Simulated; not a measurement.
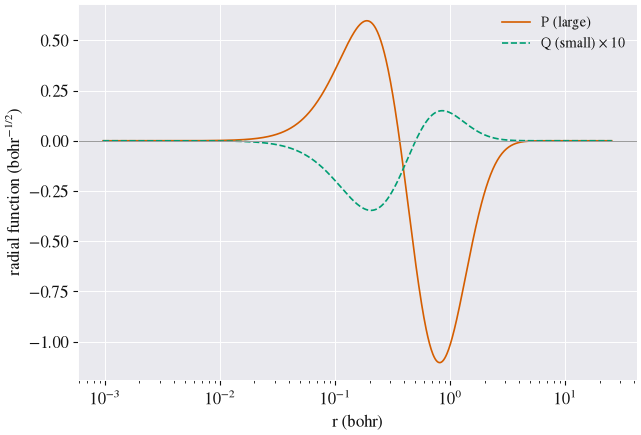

Atomic tellurium (Te); electrons: [Kr] 4d10 5s2 5p4 (5p1/2: 2, 5p3/2: 2). Level of theory: Dirac Kohn-Sham, LDA (Slater exchange, Perdew-Wang correlation), spin-unpolarised, spherical densities, point nucleus. Computed with the in-house radial solver.

The plot shows the large and small radial components of one occupied spinor.

### Which spinor (n, l, j) is it?

It is 4d5/2. The spinor has κ = −3: the large component has l = 2 and 1 radial node (r = 0.366 bohr), the small one has l = 3. The small component carries 0.040 % of the norm; ⟨r⟩ = 0.979 bohr and the eigenvalue is −40.9 eV. The nodes of P give n − l − 1 and its extent picks the shell; Q has as many nodes as P for κ < 0 and one more for κ > 0.

Time and hardware: the run behind this took 0.11 s on one thread (processor not recorded).
